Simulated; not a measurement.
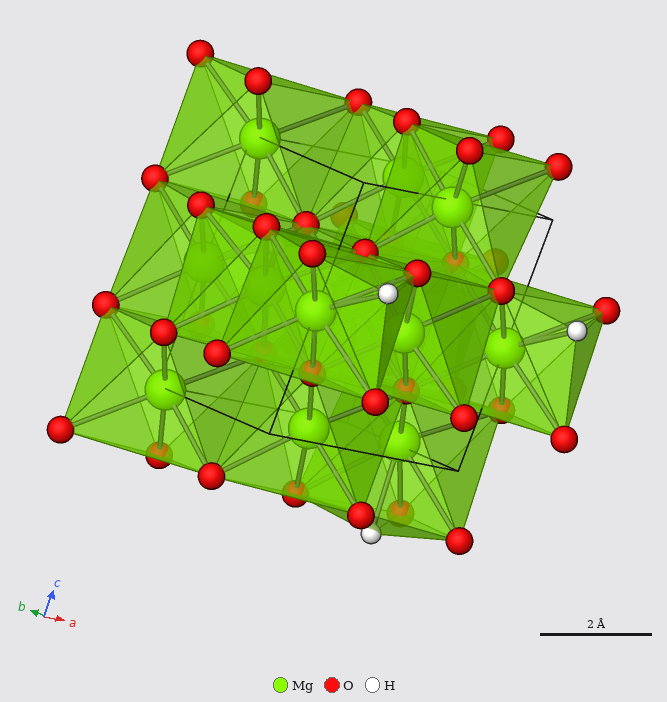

**Figure 1.** The structure as given in the input (polyhedral view of the cell of the calculation, seen at an oblique angle; polyhedra are completed across the faces of the cell). An atom can appear more than once, as a periodic image.

Molecular dynamics, with input and output: Mg$_{8}$HO$_{8}$ (part 1 of 4)

Mg$_{8}$HO$_{8}$ (defect cell, 17 atoms in the cell), computed with DFT PBE, scalar-relativistic, plane waves, PAW, PAW set soft_1, spin-polarised.

The structure derives from an entry of the Crystallography Open Database. It belongs to a series of runs on one base structure; here: dynamics from the last frame of the run before.

Input
```yaml
accuracy: low
crystal:
  lattice:
    - [0.0, 4.037, 4.037]
    - [4.037, 0.0, 4.037]
    - [4.037, 4.037, 0.0]
  atoms:
    - { symbol: Mg, position: [0.03196422, -0.02034968, -0.00825786] }
    - { symbol: O, position: [0.26243804, 0.25485139, 0.2322418] }
    - { symbol: Mg, position: [0.00053753, 8.68e-05, 0.49030587] }
    - { symbol: O, position: [0.28060219, 0.22728157, 0.71976047] }
    - { symbol: Mg, position: [-0.02439909, 0.49986644, 0.01804836] }
    - { symbol: O, position: [0.3002411, 0.74485497, 0.22072377] }
    - { symbol: Mg, position: [0.0145196, 0.4816045, 0.49795231] }
    - { symbol: O, position: [0.27166519, 0.74832864, 0.72795119] }
    - { symbol: Mg, position: [0.49702054, 0.02254014, -0.02868184] }
    - { symbol: O, position: [0.75284514, 0.24793385, 0.23605015] }
    - { symbol: Mg, position: [0.48361775, 0.00924795, 0.47233772] }
    - { symbol: O, position: [0.77074353, 0.26317042, 0.73923965] }
    - { symbol: Mg, position: [0.50852419, 0.5075318, -0.00028113] }
    - { symbol: O, position: [0.77384714, 0.75479048, 0.22523576] }
    - { symbol: Mg, position: [0.47614469, 0.49039373, 0.51708221] }
    - { symbol: O, position: [0.74499355, 0.79124877, 0.71981392] }
    - { symbol: H, position: [0.08239822, 0.61940181, 0.64386699], spin: 1.0 }
magnetization:
  spin_polarized: true
basis:
  ecutwfc: 420.0
kpoints:
  mp_grid: { grid: [2, 2, 2] }
hamiltonian:
  xc: pbe
  pseudopotentials: { kind: paw, paw: { folder: soft_1 } }
scf:
  occupations: { method: fermi_dirac, width: 0.05 }
  lower_state_search: "off"
md:
  timestep: 0.5
  n_steps: 170
  ensemble: nvt_langevin
  temperature: 1680.0
  initial_velocities: maxwell_boltzmann
  seed: 220043
  friction: 0.01
```

Launch command:
```bash
dft run input.yaml --threads 1 --pin off --max-ram 3072MiB --backend cpu --events-out ev --progress --plain --runs-dir out
```

The program's output
```
Warning: md: disabling space-group detection — thermal motion breaks the input geometry's symmetry, so no spatial operation reduces the k-mesh or symmetrises the density; time reversal is kept, so that k and −k are solved as one point where they differ and the mesh holds both, and exact exchange and, on two spinor components, a DFT+U term hold to it where the run has them: on two components no moment then forms, and a state that bears one, which a typed moment (crystal.atoms[].spin; refused beside efield: under a hybrid functional) reaches, can lie lower, under hf by electronvolts; crystal.symmetry.detect: false (a key that needs symmetry detection or time reversal refuses this as the deck is read) with time_reversal: false beside it drops time reversal too
Engine: dft, aarch64-unknown-linux-gnu
Pseudopotentials: kind: paw
Pseudopotential: Mg, paw, valence charge 10, recommended cutoff 420 eV (normal), [file]
Pseudopotential: O, paw, valence charge 6, recommended cutoff 420 eV (normal), [file]
Pseudopotential: H, paw, valence charge 1, recommended cutoff 420 eV (normal), [file]
Functional definition: PBE
  parameter kappa = 0.804
  parameter beta = 0.06672455060314922
  exchange = pbe_x(kappa = kappa, mu = beta*pi^2/3)
  correlation = pbe_c(beta = beta)
Crystal: 17 atoms, lattice volume = 131.585 Å³
Basis set: ecut = 420 eV, 2637 PW (Γ), exchange–correlation on 80×80×80 points (8 copies of the dense FFT grid, shifted against one another)
Bands: 82, of which v1, the nominal top of the filled ones, is band 65 counted from 1 (64 counted from 0)
Symmetry: 1 space group operations
k-points: 8
Non-local potential: Mg, projectors of the file, l = 0: 3, l = 1: 2, l = 2: 1
Non-local potential: O, projectors of the file, l = 0: 2, l = 1: 2, l = 2: 1
Non-local potential: H, projectors of the file, l = 0: 2, l = 1: 1
PAW form: soft (Blöchl's): semilocal exchange-correlation on the pseudo side does not see the compensation charge
PAW one-centre angular grid: Mg, 110 points (default); XC on 64 Gauss nodes
PAW one-centre angular grid: O, 110 points (default); XC on 64 Gauss nodes
PAW one-centre angular grid: H, 110 points (default); XC on 64 Gauss nodes
Initial density: superposition of atomic densities (chi_scale 0.1, normalization cell, long waves kept (reshape's long-wave potential 0.03 eV rms))
Starting moments: Σ|m| = 1 μB on 1 of 17 sites
Initial wavefunctions: pseudopotential atomic-orbital guess
Functional: x = pbe(κ = 0.804, μ = 0.2195149727645171), c = pbe(β = 0.06672455060314922)
SCF iter   1: F=—  HF=-19960.236810 eV  |F-HF|=—  |Δ(HF+E_count)|=         —  Δρ=4.10e-2 (↑4.10e-2 ↓4.08e-2)  dr2=5.11e0  dr2_m=1.19e-1  M=0.939 μB ∫|m|=0.954 μB  β_m=0.30  ethr=3.10e-3  ⟨swp⟩=6.0  Hψ=5614  notcnv=0  defer=12
preconditioner: auto → Resta (q_TF=auto, 2.719 Å⁻¹)  ε∞=3.3  [insulator: Δε(μ)=0.138 eV  Ē_g=17.119 eV  σ=0.050 eV  W_gap=0.59  n_scr=58 (ndim 8)  ℏωp=26.1 eV  f_vac=0.000  D(μ)=1.00/eV (n_scr^D=0)  ε∞_Penn≈3.3]
spin=Collinear: Resta preconditioning applied to the charge; magnetization (m = ρ↑ − ρ↓) channel mixes plain (no charge-response kernel on spin).
SCF iter   2: F=—  HF=-19960.050179 eV  |F-HF|=—  |Δ(HF+E_count)|=   1.87e-1  Δρ=2.92e-2 (↑2.74e-2 ↓2.92e-2)  dr2=2.54e0  dr2_m=5.75e-2  M=0.782 μB ∫|m|=0.805 μB  β_m=0.30  ethr=3.10e-3  ⟨swp⟩=2.0  Hψ=1776  notcnv=0  defer=168
preconditioner: auto → Kerker (q_TF=auto, 2.719 Å⁻¹)  [metal: Δε(μ)=0.081 eV  Ē_g=17.082 eV  σ=0.050 eV  W_gap=0.36  n_scr=58 (ndim 8)  ℏωp=26.1 eV  f_vac=0.000  D(μ)=1.56/eV (n_scr^D=8)]
spin=Collinear: Kerker preconditioning applied to the charge; magnetization (m = ρ↑ − ρ↓) channel mixes plain (no charge-response kernel on spin).
SCF iter   3: F=—  HF=-19960.267060 eV  |F-HF|=—  |Δ(HF+E_count)|=   2.17e-1  Δρ=9.51e-3 (↑8.15e-3 ↓9.51e-3)  dr2=1.58e-1  dr2_m=3.38e-2  M=0.751 μB ∫|m|=0.773 μB  β_m=0.30  ethr=1.97e-3  ⟨swp⟩=2.9  Hψ=2184  notcnv=0  defer=168
SCF iter   4: F=—  HF=-19960.321771 eV  |F-HF|=—  |Δ(HF+E_count)|=   5.47e-2  Δρ=5.61e-3 (↑5.31e-3 ↓5.61e-3)  dr2=3.21e-2  dr2_m=2.05e-2  M=0.750 μB ∫|m|=0.777 μB  β_m=0.30  ethr=1.22e-4  ⟨swp⟩=2.1  Hψ=1795  notcnv=0  defer=162
SCF iter   5: F=—  HF=-19960.331009 eV  |F-HF|=—  |Δ(HF+E_count)|=   9.24e-3  Δρ=3.67e-3 (↑3.62e-3 ↓3.67e-3)  dr2=9.18e-3  dr2_m=1.26e-2  M=0.750 μB ∫|m|=0.781 μB  β_m=0.30  ethr=2.49e-5  ⟨swp⟩=2.0  Hψ=2300  notcnv=0  defer=162
SCF iter   6: F=—  HF=-19960.341929 eV  |F-HF|=—  |Δ(HF+E_count)|=   1.09e-2  Δρ=2.65e-3 (↑2.65e-3 ↓2.43e-3)  dr2=1.71e-3  dr2_m=7.40e-3  M=0.750 μB ∫|m|=0.785 μB  β_m=0.30  ethr=7.12e-6  ⟨swp⟩=2.0  Hψ=2254  notcnv=0  defer=162
SCF iter   7: F=—  HF=-19960.345663 eV  |F-HF|=—  |Δ(HF+E_count)|=   3.73e-3  Δρ=1.98e-3 (↑1.97e-3 ↓1.98e-3)  dr2=1.10e-3  dr2_m=4.47e-3  M=0.750 μB ∫|m|=0.788 μB  β_m=0.30  ethr=1.32e-6  ⟨swp⟩=2.0  Hψ=1558  notcnv=0  defer=162
Mixer restart at iter 7: flushing history
spin-set hold released at iteration 7 (site moments contracting): the magnetisation degrees of freedom join the quasi-Newton model from the next iteration; the mixer history was flushed
SCF iter   8: F=—  HF=-19960.347624 eV  |F-HF|=—  |Δ(HF+E_count)|=   1.96e-3  Δρ=1.59e-3 (↑1.48e-3 ↓1.59e-3)  dr2=9.07e-4  dr2_m=2.72e-3  M=0.749 μB ∫|m|=0.791 μB  β_m=0.65  ethr=8.55e-7  ⟨swp⟩=2.1  Hψ=1601  notcnv=0  defer=162
SCF iter   9: F=—  HF=-19960.350440 eV  |F-HF|=—  |Δ(HF+E_count)|=   2.82e-3  Δρ=1.94e-4 (↑1.94e-4 ↓1.91e-4)  dr2=3.35e-4  dr2_m=2.04e-5  M=0.749 μB ∫|m|=0.801 μB  β_m=0.76  ethr=7.03e-7  ⟨swp⟩=2.4  Hψ=2196  notcnv=0  defer=162
SCF iter  10: F=—  HF=-19960.350352 eV  |F-HF|=—  |Δ(HF+E_count)|=   8.80e-5  Δρ=9.89e-5 (↑9.89e-5 ↓8.18e-5)  dr2=1.26e-4  dr2_m=1.63e-6  M=0.749 μB ∫|m|=0.802 μB  β_m=0.88  ethr=2.59e-7  ⟨swp⟩=2.0  Hψ=1677  notcnv=0  defer=162
SCF iter  11: F=—  HF=-19960.350311 eV  |F-HF|=—  |Δ(HF+E_count)|=   4.10e-5  Δρ=7.33e-5 (↑5.16e-5 ↓7.33e-5)  dr2=3.41e-5  dr2_m=5.32e-7  M=0.749 μB ∫|m|=0.802 μB  β_m=0.87  ethr=9.74e-8  ⟨swp⟩=2.0  Hψ=1602  notcnv=0  defer=162
SCF iter  12: F=—  HF=-19960.350259 eV  |F-HF|=—  |Δ(HF+E_count)|=   5.23e-5  Δρ=2.58e-5 (↑2.58e-5 ↓1.80e-5)  dr2=4.47e-6  dr2_m=1.15e-7  M=0.749 μB ∫|m|=0.802 μB  β_m=0.93  ethr=2.64e-8  ⟨swp⟩=2.0  Hψ=1648  notcnv=0  defer=162
SCF iter  13: F=—  HF=-19960.350258 eV  |F-HF|=—  |Δ(HF+E_count)|=   1.49e-6  Δρ=6.05e-6 (↑5.99e-6 ↓6.05e-6)  dr2=2.61e-7  dr2_m=9.42e-10  M=0.749 μB ∫|m|=0.802 μB  β_m=0.97  ethr=3.47e-9  ⟨swp⟩=2.4  Hψ=1897  notcnv=0  defer=162
SCF iter  14: F=-19960.350258 eV  HF=-19960.350258 eV  |F-HF|=2.35e-8  |Δ(HF+E_count)|=   2.75e-8  Δρ=2.99e-6 (↑2.84e-6 ↓2.99e-6)  dr2=3.88e-8  dr2_m=4.32e-10  M=0.749 μB ∫|m|=0.802 μB  ethr=7.75e-11  ⟨swp⟩=3.9  Hψ=3690  notcnv=0
SCF 1 converged in 14 iterations: F = -19960.350258 eV  dr2 = 3.88e-8
  greatest PAW one-centre occupation: 1.000 electrons in one spin orbital (limit 2), on the Mg atom at site 10 (counted from 0), in its partial waves of l = 1
md step     0: t =     0.00 fs  T =  1581.2 K  F+E_penalty+E_count = -19960.35025761 eV  E_kin = 3.474509 eV  (14 SCF iters)
Initial density: handed on by an earlier stage of this run
Starting moments: Σ|m| = 1 μB on 1 of 17 sites; this step starts from the density that it was given
Initial wavefunctions: those handed on with the density
iter 1 solved again at ethr=3.04e-6 eV; its pass at ethr=3.10e-3 eV (dr2=3.93e-3 eV) is discarded
SCF iter   1: F=—  HF=-19960.384842 eV  |F-HF|=—  |Δ(HF+E_count)|=         —  Δρ=1.50e-3 (↑9.03e-4 ↓1.50e-3)  dr2=3.92e-3  dr2_m=4.64e-4  M=0.748 μB ∫|m|=0.800 μB  β_m=0.30  ethr=3.04e-6  ⟨swp⟩=3.0  Hψ=4643  notcnv=0
preconditioner: auto → Kerker (q_TF=auto, 2.719 Å⁻¹)  [metal: Δε(μ)=0.088 eV  Ē_g=17.152 eV  σ=0.050 eV  W_gap=0.40  n_scr=58 (ndim 8)  ℏωp=26.1 eV  f_vac=0.000  D(μ)=1.40/eV (n_scr^D=8)]
spin=Collinear: Kerker preconditioning applied to the charge; magnetization (m = ρ↑ − ρ↓) channel mixes plain (no charge-response kernel on spin).
SCF iter   2: F=—  HF=-19960.385260 eV  |F-HF|=—  |Δ(HF+E_count)|=   4.18e-4  Δρ=1.12e-3 (↑6.88e-4 ↓1.12e-3)  dr2=2.35e-3  dr2_m=2.67e-4  M=0.748 μB ∫|m|=0.800 μB  β_m=0.65  ethr=3.04e-6  ⟨swp⟩=2.0  Hψ=1352  notcnv=0
SCF iter   3: F=—  HF=-19960.385679 eV  |F-HF|=—  |Δ(HF+E_count)|=   4.19e-4  Δρ=1.53e-4 (↑1.04e-4 ↓1.53e-4)  dr2=1.34e-4  dr2_m=2.89e-6  M=0.748 μB ∫|m|=0.801 μB  β_m=0.68  ethr=1.82e-6  ⟨swp⟩=2.0  Hψ=1793  notcnv=0
[...]
md step     1: t =     0.50 fs  T =  1592.3 K  F+E_penalty+E_count = -19960.38565050 eV  E_kin = 3.498878 eV  (8 SCF iters)
[... from here on the SCF iterations and repeated set-up lines of each step are left out, up to the last step ...]
md step     2: t =     1.00 fs  T =  1569.4 K  F+E_penalty+E_count = -19960.40716501 eV  E_kin = 3.448555 eV  (8 SCF iters)
md step     3: t =     1.50 fs  T =  1641.7 K  F+E_penalty+E_count = -19960.41613669 eV  E_kin = 3.607473 eV  (8 SCF iters)
md step     4: t =     2.00 fs  T =  1656.8 K  F+E_penalty+E_count = -19960.41315719 eV  E_kin = 3.640628 eV  (8 SCF iters)
md step     5: t =     2.50 fs  T =  1641.7 K  F+E_penalty+E_count = -19960.39855830 eV  E_kin = 3.607565 eV  (7 SCF iters)
md step     6: t =     3.00 fs  T =  1678.4 K  F+E_penalty+E_count = -19960.37059333 eV  E_kin = 3.688202 eV  (7 SCF iters)
md step     7: t =     3.50 fs  T =  1661.1 K  F+E_penalty+E_count = -19960.32906556 eV  E_kin = 3.650044 eV  (7 SCF iters)
md step     8: t =     4.00 fs  T =  1696.4 K  F+E_penalty+E_count = -19960.27355900 eV  E_kin = 3.727754 eV  (7 SCF iters)
md step     9: t =     4.50 fs  T =  1707.8 K  F+E_penalty+E_count = -19960.20389376 eV  E_kin = 3.752845 eV  (6 SCF iters)
md step    10: t =     5.00 fs  T =  1665.4 K  F+E_penalty+E_count = -19960.12742228 eV  E_kin = 3.659623 eV  (7 SCF iters)
md step    11: t =     5.50 fs  T =  1620.6 K  F+E_penalty+E_count = -19960.04746739 eV  E_kin = 3.561158 eV  (7 SCF iters)
md step    12: t =     6.00 fs  T =  1459.1 K  F+E_penalty+E_count = -19959.96570423 eV  E_kin = 3.206221 eV  (7 SCF iters)
md step    13: t =     6.50 fs  T =  1437.2 K  F+E_penalty+E_count = -19959.88391206 eV  E_kin = 3.158194 eV  (7 SCF iters)
md step    14: t =     7.00 fs  T =  1436.2 K  F+E_penalty+E_count = -19959.80198581 eV  E_kin = 3.155934 eV  (7 SCF iters)
md step    15: t =     7.50 fs  T =  1403.1 K  F+E_penalty+E_count = -19959.71836789 eV  E_kin = 3.083139 eV  (8 SCF iters)
md step    16: t =     8.00 fs  T =  1406.7 K  F+E_penalty+E_count = -19959.63177909 eV  E_kin = 3.091201 eV  (8 SCF iters)
md step    17: t =     8.50 fs  T =  1313.0 K  F+E_penalty+E_count = -19959.54957333 eV  E_kin = 2.885204 eV  (9 SCF iters)
md step    18: t =     9.00 fs  T =  1298.1 K  F+E_penalty+E_count = -19959.47141401 eV  E_kin = 2.852454 eV  (10 SCF iters)
md step    19: t =     9.50 fs  T =  1266.9 K  F+E_penalty+E_count = -19959.39426026 eV  E_kin = 2.783847 eV  (54 SCF iters)
md step    20: t =    10.00 fs  T =  1212.6 K  F+E_penalty+E_count = -19959.31349316 eV  E_kin = 2.664672 eV  (8 SCF iters)
md step    21: t =    10.50 fs  T =  1088.9 K  F+E_penalty+E_count = -19959.23410859 eV  E_kin = 2.392767 eV  (8 SCF iters)
md step    22: t =    11.00 fs  T =  1000.2 K  F+E_penalty+E_count = -19959.16186872 eV  E_kin = 2.197861 eV  (8 SCF iters)
md step    23: t =    11.50 fs  T =   995.3 K  F+E_penalty+E_count = -19959.09628320 eV  E_kin = 2.186987 eV  (8 SCF iters)
md step    24: t =    12.00 fs  T =  1043.2 K  F+E_penalty+E_count = -19959.03509762 eV  E_kin = 2.292428 eV  (8 SCF iters)
md step    25: t =    12.50 fs  T =   961.5 K  F+E_penalty+E_count = -19958.98282272 eV  E_kin = 2.112878 eV  (8 SCF iters)
md step    26: t =    13.00 fs  T =   934.6 K  F+E_penalty+E_count = -19958.94040202 eV  E_kin = 2.053689 eV  (8 SCF iters)
md step    27: t =    13.50 fs  T =   883.0 K  F+E_penalty+E_count = -19958.90257070 eV  E_kin = 1.940289 eV  (8 SCF iters)
md step    28: t =    14.00 fs  T =   926.7 K  F+E_penalty+E_count = -19958.86862728 eV  E_kin = 2.036436 eV  (8 SCF iters)
md step    29: t =    14.50 fs  T =   929.1 K  F+E_penalty+E_count = -19958.83804952 eV  E_kin = 2.041685 eV  (8 SCF iters)
md step    30: t =    15.00 fs  T =   869.3 K  F+E_penalty+E_count = -19958.80484628 eV  E_kin = 1.910121 eV  (8 SCF iters)
md step    31: t =    15.50 fs  T =   834.4 K  F+E_penalty+E_count = -19958.76617753 eV  E_kin = 1.833599 eV  (8 SCF iters)
md step    32: t =    16.00 fs  T =   763.4 K  F+E_penalty+E_count = -19958.72421587 eV  E_kin = 1.677573 eV  (8 SCF iters)
md step    33: t =    16.50 fs  T =   737.6 K  F+E_penalty+E_count = -19958.69274879 eV  E_kin = 1.620832 eV  (8 SCF iters)
md step    34: t =    17.00 fs  T =   719.3 K  F+E_penalty+E_count = -19958.67584960 eV  E_kin = 1.580518 eV  (9 SCF iters)
md step    35: t =    17.50 fs  T =   730.9 K  F+E_penalty+E_count = -19958.66720689 eV  E_kin = 1.606010 eV  (9 SCF iters)
md step    36: t =    18.00 fs  T =   785.5 K  F+E_penalty+E_count = -19958.66757813 eV  E_kin = 1.726002 eV  (9 SCF iters)
md step    37: t =    18.50 fs  T =   777.8 K  F+E_penalty+E_count = -19958.68029351 eV  E_kin = 1.709221 eV  (10 SCF iters)
md step    38: t =    19.00 fs  T =   731.2 K  F+E_penalty+E_count = -19958.70942789 eV  E_kin = 1.606858 eV  (53 SCF iters)
md step    39: t =    19.50 fs  T =   769.1 K  F+E_penalty+E_count = -19958.74684053 eV  E_kin = 1.690076 eV  (7 SCF iters)
md step    40: t =    20.00 fs  T =   779.3 K  F+E_penalty+E_count = -19958.79531621 eV  E_kin = 1.712349 eV  (7 SCF iters)
md step    41: t =    20.50 fs  T =   869.0 K  F+E_penalty+E_count = -19958.85553073 eV  E_kin = 1.909579 eV  (7 SCF iters)
md step    42: t =    21.00 fs  T =   901.5 K  F+E_penalty+E_count = -19958.92417422 eV  E_kin = 1.981058 eV  (7 SCF iters)
md step    43: t =    21.50 fs  T =  1007.4 K  F+E_penalty+E_count = -19959.00197322 eV  E_kin = 2.213720 eV  (7 SCF iters)
md step    44: t =    22.00 fs  T =  1099.7 K  F+E_penalty+E_count = -19959.08263714 eV  E_kin = 2.416459 eV  (7 SCF iters)
md step    45: t =    22.50 fs  T =  1163.2 K  F+E_penalty+E_count = -19959.15850942 eV  E_kin = 2.555990 eV  (7 SCF iters)
md step    46: t =    23.00 fs  T =  1178.6 K  F+E_penalty+E_count = -19959.22720029 eV  E_kin = 2.589934 eV  (7 SCF iters)
md step    47: t =    23.50 fs  T =  1121.8 K  F+E_penalty+E_count = -19959.28819189 eV  E_kin = 2.465097 eV  (7 SCF iters)
```

Time and hardware: the PBE dynamics run behind this (17 atoms in its input) needed 29 min (wall time) on one thread of Arm Neoverse V1, with a peak memory of 0.76 GiB. The host was shared with other jobs. The program was a development build.
